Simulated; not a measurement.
```
Cr Be
1.0
     3.51121    0.00000    0.00000
     0.00000    3.51121    0.00000
     0.00000    0.00000    3.51121
Cr Be
3 1
Direct
  0.50000 0.50000 0.00000
  0.50000 0.00000 0.50000
  0.00000 0.50000 0.50000
  0.00000 0.00000 0.00000
```

Space group Pm-3m; a structure from a database of computed crystals, not necessarily the ambient phase; the program warned that a starting moment wasn't kept; spin-polarised, but the moments vanished.

Theory: Kohn-Sham DFT of a periodic cell, PBE, built-in PAW.

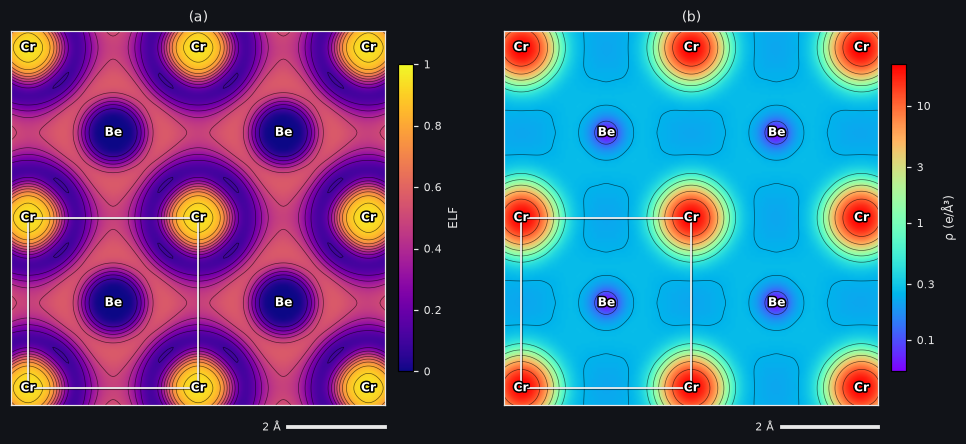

BeCr3. (a) electron localisation function; (b) valence electron density on the (001) plane of the conventional cell.

Core electrons are frozen (PAW), and the valence fields are smoothed inside the atomic spheres.

**Interpret the plot.**

The section cuts through Cr and Be sites. Be–Cr (2.48 Å): ρ at the midpoint is about 0.27 e/Å³; the ELF is about 0.30 at the midpoint: no shared electron pair shows on this line. Between the atoms the lowest density in this plane is 0.22 e/Å³. The features right at Cr lie inside the PAW spheres, where the map follows smoothed inner orbitals and isn't to be read closely.

**Does the calculation make it a metal, or give it a gap?**

It is metallic or semimetallic at this level of theory: no gap opens.

The PBE single point behind this (4 atoms in its input) took 6 s of wall time on 2 threads of AMD EPYC 7R43 (Zen 3), with a peak memory of 0.51 GiB. Command: `dft run input.yaml --threads 2 --pin off --max-ram 5120MiB --backend cpu --events-out ev --progress --plain --runs-dir out`. The host was shared, so the time is rough. The program was a development build.
